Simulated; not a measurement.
# Single-point calculation of BH$_{3}$O

The run: single-point calculation of BH$_{3}$O. Method and program: RKS SPW92 (LDA)/def2-TZVPP.

The geometry comes from this level: PBE0-D4/def2-TZVP.

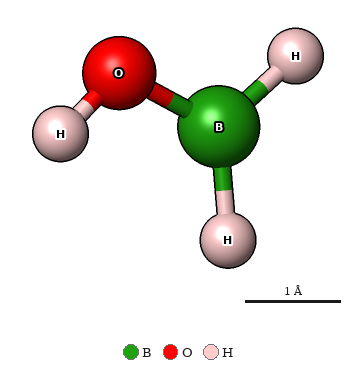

Figure 1. The structure (ball-and-stick view, seen at a tilt).

Input file
```yaml
crystal:
  periodic: [false, false, false]
  atoms:
    - {symbol: B, position_ang: [-0.027063, -0.804336, -0.801920]}
    - {symbol: O, position_ang: [-0.162338, 0.105002, -1.787441]}
    - {symbol: H, position_ang: [1.078573, -0.985948, -0.383400]}
    - {symbol: H, position_ang: [-0.984365, -1.394131, -0.377510]}
    - {symbol: H, position_ang: [-1.068515, 0.213019, -2.087453]}
basis:
  gaussian: {orbitals: def2-TZVPP}
hamiltonian: {xc: lda}
```

Run on 4 threads of Arm Neoverse V1, 23 GiB of memory available, shared host.

Launch command:
```bash
dft run in.yaml --threads 4 --pin off --events-out ev --progress --plain --max-ram 9574MiB
```

Log
```
Functional definition: SPW92
  name "SPW92"
  cite "Dirac, Proc. Camb. Phil. Soc. 26, 376 (1930) doi:10.1017/S0305004100016108"
  cite "Slater, Phys. Rev. 81, 385 (1951) doi:10.1103/PhysRev.81.385"
  cite "Perdew & Wang, Phys. Rev. B 45, 13244 (1992) doi:10.1103/PhysRevB.45.13244"
  exchange = slater_x
  correlation = pw_c
497 factors; their error is unknown
mean field evaluation 1: about -2745.5488 eV, gradient 5.5e1 eV
mean field evaluation 2: about -2725.2193 eV, gradient 1.2e2 eV
mean field evaluation 4: about -2750.8627 eV, gradient 5.1e0 eV
mean field evaluation 8: about -2750.9320 eV, gradient 1.4e-2 eV
mean field evaluation 16: about -2750.9250 eV, gradient 2.6e-5 eV
mean field -2750.92498742 eV, -101.0946286437 hartree, gradient 2.6e-5 eV, S^2 0.000000; 0 other end points of the search recorded, 0 dependent functions left out
reference -2750.92501881 eV, -101.0946297974 hartree; 8, 8 occupied and 96, 96 virtual orbitals, 497 factors
Total energy: -2750.92501881 eV, -101.0946297974 hartree
```

Results in brief

| quantity | value |
| --- | --- |
| outcome | converged |
| total energy | −2750.9250 eV |
| SCF solution under orbital rotations | stable |
| peak memory | 0.41 GiB |
